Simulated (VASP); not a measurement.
# TiPt3 with PBE: from relaxation to properties, part 3 of 4

Aim: relax TiPt3, then compute properties on the relaxed cell. The start is a cell from a database of measured crystal structures.

VASP 6.6.1; PBE; plane waves and PAW (Ti_sv, Pt).

So far. Step 5 (Band structure (PBE)): There is no gap at this level. Step 6 (Total and projected DOS (PBE)): The finer mesh and the other smearing move the Fermi level by -0.00 eV from the 6×6×6 run, a small shift, which tests the Fermi level alone. Of the states within 0.3 eV of the Fermi level, the largest shares in the PAW spheres are Ti d 56 % and Pt d 29 %. The rest lies in smaller channels or between the spheres. The relaxed cell has a = 3.945 Å (conventional setting).

The database entry behind the starting cell is an old determination (1943), so it need not match the best structure at ambient conditions.

## 7. Zone-centre phonons (PBE)

Zone-centre modes test whether the atoms sit at a minimum within this cell. IBRION = 8 takes the force constants from linear response, which needs tightly converged orbitals.

The input, INCAR:

```
SYSTEM = TiPt3
PREC = Accurate
ENCUT = 400
EDIFF = 1E-08
NELM = 100
ISMEAR = 1
SIGMA = 0.2
LREAL = .FALSE.
ALGO = Normal
GGA = PE
NBANDS = 27
LASPH = .TRUE.
LORBIT = 11
LWAVE = .FALSE.
LCHARG = .FALSE.
KPAR = 4
IBRION = 8
ISIF = 2
```

The input, POSCAR:

```
TiPt3
1.0
    3.9446702305      0.0000000000      0.0000000000
    0.0000000000      3.9446702305      0.0000000000
    0.0000000000      0.0000000000      3.9446702305
Ti Pt
1 3
Direct
    0.0000000000      0.0000000000      0.0000000000
    0.0000000000      0.5000000000      0.5000000000
    0.5000000000      0.0000000000      0.5000000000
    0.5000000000      0.5000000000      0.0000000000
```

The input, KPOINTS:

```
Automatic mesh
0
Gamma
10 10 10
0 0 0
```

Potentials, in the order of the species: Ti_sv and Pt (PBE family, release 64).

Command:

```bash
$ mpirun -np 4 vasp_std
```

The program printed:

```text
[... set-up lines as in an earlier step ...]
 entering main loop
       N       E                     dE             d eps       ncg     rms          rms(c)
DAV:   1     0.330194384728E+03    0.33019E+03   -0.18041E+04  3024   0.138E+03
DAV:   2    -0.606054707980E+01   -0.33625E+03   -0.32366E+03  3219   0.378E+02
DAV:   3    -0.319009555218E+02   -0.25840E+02   -0.24799E+02  3948   0.970E+01
DAV:   4    -0.327532602915E+02   -0.85230E+00   -0.84932E+00  3869   0.175E+01
DAV:   5    -0.327750569813E+02   -0.21797E-01   -0.21792E-01  3862   0.272E+00    0.207E+01
DAV:   6    -0.311236096492E+02    0.16514E+01   -0.17468E+01  3944   0.311E+01    0.150E+01
DAV:   7    -0.305079712367E+02    0.61564E+00   -0.25991E+01  4295   0.318E+01    0.101E+01
DAV:   8    -0.296840193289E+02    0.82395E+00   -0.10875E+00  3689   0.940E+00    0.433E+00
DAV:   9    -0.295917587094E+02    0.92261E-01   -0.13126E+00  4420   0.666E+00    0.221E+00
DAV:  10    -0.295467117398E+02    0.45047E-01   -0.20132E-01  4021   0.325E+00    0.375E-01
DAV:  11    -0.295486879977E+02   -0.19763E-02   -0.33938E-03  3768   0.443E-01    0.473E-01
DAV:  12    -0.295463619583E+02    0.23260E-02   -0.11484E-02  4404   0.672E-01    0.475E-02
DAV:  13    -0.295463535127E+02    0.84456E-05   -0.20811E-04  3522   0.106E-01    0.798E-03
DAV:  14    -0.295463541735E+02   -0.66084E-06   -0.73841E-06  3743   0.194E-02    0.825E-03
DAV:  15    -0.295463537539E+02    0.41961E-06   -0.47446E-06  3833   0.183E-02    0.162E-03
DAV:  16    -0.295463538874E+02   -0.13352E-06   -0.10894E-07  3554   0.294E-03    0.930E-04
DAV:  17    -0.295463538938E+02   -0.63646E-08   -0.19678E-08  2742   0.110E-03
   1 F= -.29546354E+02 E0= -.29552582E+02  d E =0.186851E-01
 Linear response reoptimize wavefunctions to high precision
DAV:   1    -0.295463538862E+02    0.76025E-08   -0.70366E-09  2791   0.458E-04
DAV:   2    -0.295463538863E+02   -0.12642E-09   -0.60840E-10  1764   0.179E-04
DAV:   3    -0.295463538863E+02   -0.36380E-11   -0.16374E-10  1758   0.770E-05
 Linear response DOF=           3
 Linear response progress:
  Degree of freedom:   1/  3
       N       E                     dE             d eps       ncg     rms          rms(c)
RMM:   1    -0.733922125917E+00   -0.73392E+00    0.19289E+01  7352   0.110E+02
RMM:   2    -0.695586021284E+00    0.38336E-01   -0.28334E-01 11493   0.336E+00    0.222E-01
RMM:   3    -0.694562467717E+00    0.10236E-02   -0.25398E-02 13008   0.678E-01    0.107E-01
RMM:   4    -0.695177637234E+00   -0.61517E-03   -0.17809E-02 14385   0.337E-01    0.283E-02
RMM:   5    -0.696152766876E+00   -0.97513E-03   -0.55202E-04 15065   0.960E-02    0.182E-02
RMM:   6    -0.696483626898E+00   -0.33086E-03   -0.14519E-04 14607   0.434E-02    0.121E-02
RMM:   7    -0.697009478319E+00   -0.52585E-03   -0.39071E-05 13172   0.263E-02    0.497E-03
RMM:   8    -0.696908018466E+00    0.10146E-03   -0.24643E-05 15598   0.126E-02    0.183E-03
RMM:   9    -0.696908838643E+00   -0.82018E-06   -0.13544E-05 15323   0.706E-03    0.411E-04
RMM:  10    -0.696898442920E+00    0.10396E-04   -0.10266E-05 16086   0.446E-03    0.224E-04
RMM:  11    -0.696902858737E+00   -0.44158E-05   -0.90478E-06 16347   0.315E-03    0.117E-04
RMM:  12    -0.696908143104E+00   -0.52844E-05   -0.77680E-06 15438   0.254E-03    0.840E-05
RMM:  13    -0.696906897930E+00    0.12452E-05   -0.70109E-06 16949   0.211E-03    0.383E-05
RMM:  14    -0.696906964661E+00   -0.66732E-07   -0.63888E-06 15782   0.184E-03    0.312E-05
RMM:  15    -0.696906076044E+00    0.88862E-06   -0.57862E-06 15322   0.166E-03    0.104E-05
RMM:  16    -0.696906377578E+00   -0.30153E-06   -0.54435E-06 16595   0.150E-03    0.116E-05
RMM:  17    -0.696906613383E+00   -0.23581E-06   -0.50669E-06 14498   0.138E-03    0.923E-06
RMM:  18    -0.696906519121E+00    0.94262E-07   -0.48257E-06 15619   0.127E-03    0.693E-06
RMM:  19    -0.696906518978E+00    0.14247E-09   -0.46683E-06 15295   0.118E-03    0.682E-06
RMM:  20    -0.696906456220E+00    0.62759E-07   -0.44983E-06 14671   0.111E-03    0.189E-05
RMM:  21    -0.696906392878E+00    0.63342E-07   -0.44695E-06 14543   0.104E-03    0.174E-05
RMM:  22    -0.696906386918E+00    0.59598E-08   -0.43955E-06 14868   0.980E-04    0.167E-05
RMM:  23    -0.696906356066E+00    0.30852E-07   -0.45164E-06 15810   0.923E-04    0.185E-05
 first order change of Fermi-energy   0.10408E-02
 force on displaced ion       1 direction 1 :  -3.887  -0.000   0.000
 Linear response progress:
  Degree of freedom:   2/  3
       N       E                     dE             d eps       ncg     rms          rms(c)
RMM:   1    -0.262957610422E+00   -0.26296E+00   -0.28435E-01 12509   0.263E+00
RMM:   2    -0.254471054083E+00    0.84866E-02   -0.20275E-02 13390   0.634E-01    0.111E-01
RMM:   3    -0.254141345676E+00    0.32971E-03   -0.86807E-04 13467   0.141E-01    0.654E-02
RMM:   4    -0.254099726882E+00    0.41619E-04   -0.70732E-04 13252   0.115E-01    0.178E-02
RMM:   5    -0.254106883817E+00   -0.71569E-05   -0.65794E-05 14130   0.358E-02    0.134E-02
RMM:   6    -0.254101873408E+00    0.50104E-05   -0.21408E-05 13779   0.199E-02    0.855E-03
RMM:   7    -0.254087165654E+00    0.14708E-04   -0.50472E-06 14451   0.965E-03    0.148E-03
RMM:   8    -0.254077232063E+00    0.99336E-05   -0.13431E-06 16242   0.409E-03    0.811E-04
RMM:   9    -0.254073922861E+00    0.33092E-05   -0.51037E-07 15875   0.155E-03    0.418E-04
RMM:  10    -0.254070421914E+00    0.35009E-05   -0.45756E-07 16434   0.764E-04    0.173E-04
RMM:  11    -0.254067898295E+00    0.25236E-05   -0.18504E-07 15647   0.461E-04    0.406E-05
RMM:  12    -0.254067952656E+00   -0.54362E-07   -0.19270E-07 17162   0.228E-04    0.218E-05
RMM:  13    -0.254068124307E+00   -0.17165E-06   -0.12981E-07 17360   0.127E-04    0.124E-05
RMM:  14    -0.254068252433E+00   -0.12813E-06   -0.65821E-08 15947   0.905E-05    0.719E-06
RMM:  15    -0.254068227084E+00    0.25349E-07   -0.65230E-09 16859   0.647E-05    0.221E-06
RMM:  16    -0.254068226090E+00    0.99390E-09   -0.22622E-08 17488   0.503E-05    0.158E-06
 first order change of Fermi-energy   0.14247E-02
 force on displaced ion       2 direction 1 : -12.966   0.000   0.000
 Linear response progress:
  Degree of freedom:   3/  3
       N       E                     dE             d eps       ncg     rms          rms(c)
RMM:   1    -0.260881183187E+00   -0.26088E+00   -0.25827E-01 23359   0.273E+00
RMM:   2    -0.255250227078E+00    0.56310E-02   -0.15594E-02 22299   0.600E-01    0.112E-01
RMM:   3    -0.255516617106E+00   -0.26639E-03   -0.12214E-03 24264   0.164E-01    0.691E-02
RMM:   4    -0.256103424104E+00   -0.58681E-03   -0.73457E-04 23315   0.128E-01    0.183E-02
RMM:   5    -0.256081102590E+00    0.22322E-04   -0.13298E-04 25469   0.442E-02    0.128E-02
RMM:   6    -0.256066779830E+00    0.14323E-04   -0.22772E-05 26732   0.167E-02    0.991E-03
RMM:   7    -0.256036775336E+00    0.30004E-04   -0.14443E-05 23741   0.171E-02    0.161E-03
RMM:   8    -0.256027275793E+00    0.94995E-05   -0.12587E-06 25756   0.548E-03    0.117E-03
RMM:   9    -0.256025908025E+00    0.13678E-05   -0.11234E-06 26849   0.280E-03    0.597E-04
RMM:  10    -0.256024125499E+00    0.17825E-05   -0.21218E-07 25884   0.166E-03    0.463E-04
RMM:  11    -0.256019515442E+00    0.46101E-05   -0.72547E-07 25407   0.101E-03    0.441E-05
RMM:  12    -0.256019123988E+00    0.39145E-06    0.80721E-08 29811   0.484E-04    0.240E-05
RMM:  13    -0.256019096681E+00    0.27307E-07   -0.25123E-07 29853   0.234E-04    0.162E-05
RMM:  14    -0.256019111715E+00   -0.15034E-07   -0.23981E-08 29723   0.141E-04    0.727E-06
RMM:  15    -0.256019114388E+00   -0.26737E-08   -0.43351E-08 29487   0.971E-05    0.443E-06
 first order change of Fermi-energy  -0.97287E-03
 force on displaced ion       2 direction 2 :   0.000  -7.205   0.000
 Linear response finished
```

Run time: 5.4 min. Hardware: 4 MPI ranks of Intel Xeon Platinum 8375C at 2.90GHz (Ice Lake), shared host; peak memory 2.3 GiB; 21 min of CPU time.

Parts of OUTCAR (step 7):

```text
   k-points           NKPTS =     56   k-points in BZ     NKDIM =     56   number of bands    NBANDS=     27

   NELECT =      42.0000    total number of electrons

  Total        0.0408417      0.0408417      0.0408417      0.0000000     -0.0000000      0.0000000
  in kB        1.0660604      1.0660604      1.0660604      0.0000000     -0.0000000      0.0000000
  external PRESSURE =       1.0660604 kB  Pullay stress =       0.0000000 kB

 Eigenvectors and eigenvalues of the dynamical matrix
 ----------------------------------------------------

   1 f  =    4.973753 THz    31.251012 2PiTHz  165.906542 cm-1    20.569780 meV
             X         Y         Z           dx          dy          dz
      0.000000  0.000000  0.000000     0.379552   -0.064320   -0.004051
      0.000000  1.972335  1.972335     0.674905    0.073127    0.004606
      1.972335  0.000000  1.972335    -0.431521   -0.114371    0.004606
      1.972335  1.972335  0.000000    -0.431521    0.073127   -0.007204

   2 f  =    4.973753 THz    31.251012 2PiTHz  165.906542 cm-1    20.569780 meV
             X         Y         Z           dx          dy          dz
      0.000000  0.000000  0.000000    -0.001219   -0.031364    0.383703
      0.000000  1.972335  1.972335    -0.002168    0.035659   -0.436240
      1.972335  0.000000  1.972335     0.001386   -0.055771   -0.436240
      1.972335  1.972335  0.000000     0.001386    0.035659    0.682286

   3 f  =    4.973753 THz    31.251012 2PiTHz  165.906542 cm-1    20.569780 meV
             X         Y         Z           dx          dy          dz
      0.000000  0.000000  0.000000     0.064436    0.378276    0.031125
      0.000000  1.972335  1.972335     0.114578   -0.430070   -0.035387
      1.972335  0.000000  1.972335    -0.073259    0.672635   -0.035387
      1.972335  1.972335  0.000000    -0.073259   -0.430070    0.055346

   4 f  =    4.564875 THz    28.681958 2PiTHz  152.267853 cm-1    18.878799 meV
             X         Y         Z           dx          dy          dz
      0.000000  0.000000  0.000000     0.002589    0.006455    0.880963
      0.000000  1.972335  1.972335    -0.001388    0.000132    0.017986
      1.972335  0.000000  1.972335     0.000053   -0.003462    0.017986
      1.972335  1.972335  0.000000     0.000053    0.000132   -0.472435

   5 f  =    4.564875 THz    28.681958 2PiTHz  152.267853 cm-1    18.878799 meV
             X         Y         Z           dx          dy          dz
      0.000000  0.000000  0.000000    -0.788313    0.393327   -0.000565
      0.000000  1.972335  1.972335     0.422749    0.008030   -0.000012
      1.972335  0.000000  1.972335    -0.016095   -0.210930   -0.000012
      1.972335  1.972335  0.000000    -0.016095    0.008030    0.000303

   6 f  =    4.564875 THz    28.681958 2PiTHz  152.267853 cm-1    18.878799 meV
             X         Y         Z           dx          dy          dz
      0.000000  0.000000  0.000000    -0.393319   -0.788287    0.006932
      0.000000  1.972335  1.972335     0.210926   -0.016094    0.000142
      1.972335  0.000000  1.972335    -0.008030    0.422735    0.000142
      1.972335  1.972335  0.000000    -0.008030   -0.016094   -0.003717

   7 f  =    2.926115 THz    18.385321 2PiTHz   97.604679 cm-1    12.101432 meV
             X         Y         Z           dx          dy          dz
      0.000000  0.000000  0.000000     0.000000   -0.000000   -0.000000
      0.000000  1.972335  1.972335     0.000000   -0.218356   -0.017173
      1.972335  0.000000  1.972335    -0.672329   -0.000000    0.017173
      1.972335  1.972335  0.000000     0.672329    0.218356   -0.000000

   8 f  =    2.926115 THz    18.385321 2PiTHz   97.604679 cm-1    12.101432 meV
             X         Y         Z           dx          dy          dz
      0.000000  0.000000  0.000000    -0.000000    0.000000    0.000000
      0.000000  1.972335  1.972335     0.000000    0.028289   -0.706485
      1.972335  0.000000  1.972335     0.008858    0.000000    0.706485
      1.972335  1.972335  0.000000    -0.008858   -0.028289    0.000000

   9 f  =    2.926115 THz    18.385321 2PiTHz   97.604679 cm-1    12.101432 meV
             X         Y         Z           dx          dy          dz
      0.000000  0.000000  0.000000     0.000000    0.000000    0.000000
      0.000000  1.972335  1.972335     0.000000    0.671953    0.024163
      1.972335  0.000000  1.972335    -0.218851    0.000000   -0.024163
      1.972335  1.972335  0.000000     0.218851   -0.671953    0.000000

  10 f/i=    0.000285 THz     0.001793 2PiTHz    0.009519 cm-1     0.001180 meV
             X         Y         Z           dx          dy          dz
      0.000000  0.000000  0.000000    -0.005234   -0.057884    0.268821
      0.000000  1.972335  1.972335    -0.010565   -0.116821    0.542530
      1.972335  0.000000  1.972335    -0.010564   -0.116833    0.542530
      1.972335  1.972335  0.000000    -0.010564   -0.116821    0.542587

  11 f/i=    0.000285 THz     0.001793 2PiTHz    0.009519 cm-1     0.001180 meV
             X         Y         Z           dx          dy          dz
      0.000000  0.000000  0.000000     0.213154    0.169010    0.040543
      0.000000  1.972335  1.972335     0.430229    0.341093    0.081823
      1.972335  0.000000  1.972335     0.430184    0.341129    0.081823
      1.972335  1.972335  0.000000     0.430184    0.341093    0.081831

  12 f/i=    0.000285 THz     0.001793 2PiTHz    0.009519 cm-1     0.001180 meV
             X         Y         Z           dx          dy          dz
      0.000000  0.000000  0.000000    -0.173726    0.209111    0.041645
      0.000000  1.972335  1.972335    -0.350648    0.422026    0.084047
      1.972335  0.000000  1.972335    -0.350611    0.422070    0.084047
      1.972335  1.972335  0.000000    -0.350611    0.422026    0.084055

 ELASTIC MODULI CONTR FROM IONIC RELAXATION (kBar)
 Direction    XX          YY          ZZ          XY          YZ          ZX
 --------------------------------------------------------------------------------
 XX           0.0000      0.0000      0.0000      0.0000      0.0000      0.0000
 YY           0.0000      0.0000      0.0000      0.0000      0.0000      0.0000
 ZZ           0.0000      0.0000      0.0000      0.0000      0.0000      0.0000
 XY           0.0000      0.0000      0.0000      0.0000      0.0000      0.0000
 YZ           0.0000      0.0000      0.0000      0.0000      0.0000      0.0000
 ZX           0.0000      0.0000      0.0000      0.0000      0.0000      0.0000
 --------------------------------------------------------------------------------

[... 7 parts as in an earlier step ...]

[... 4 further parts left out ...]
```

Energies printed during the response cycles are not total energies of the cell.

This step gave:

```yaml
bands: 27
irreducible_k_points: 56
pressure_of_the_cell: 0.1066 GPa
largest_force_of_the_cell: 0 eV/Å
fermi_energy: 11.26 eV
```

The modes at Γ (shares of kinetic energy by element, %):

```
mode  frequency (cm⁻¹)  symmetry  Ti %  Pt %
   1               0.0  acoustic     8    92
   2               0.0  acoustic     8    92
   3               0.0  acoustic     8    92
   4              97.6       T2u     0   100
   5              97.6       T2u     0   100
   6              97.6       T2u     0   100
   7             152.3       T1u    78    22
   8             152.3       T1u    78    22
   9             152.3       T1u    78    22
  10             165.9       T1u    15    85
  11             165.9       T1u    15    85
  12             165.9       T1u    15    85
```

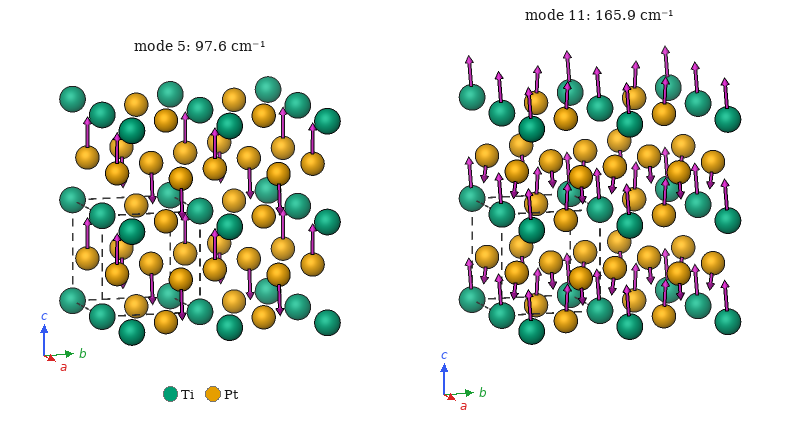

Displacement patterns of modes 5 and 11 at Γ; arrows are exaggerated. 2×2×2 cells are drawn. Some periodic images of atoms are drawn too.

The three acoustic modes come out at zero, and all others are real. By the characters of their eigenvectors the optical modes sort into (cm⁻¹) infrared active: T1u 152, T1u 166; silent: T2u 98.

(Continued in part 4 of 4.)

[Lines on the potential files, build, host, timing and source positions are cut from VASP's logs without a mark.]

[Logs are printed without paths, hosts, clocks, repeated set-up lines and the standing remarks that a program may print on its own settings, such as how far it seeks lower states.]

[Hosts, paths, dates, database ids (printed as entryN), source tags and the programs' standing remarks are cut or masked in the printed files.]

[A measured line is paired with the nearest computed mode of its activity, which favours agreement.]

[In band tables of VASP the shares of atoms and orbitals are scaled to a sum of 1 inside the atoms' spheres.]
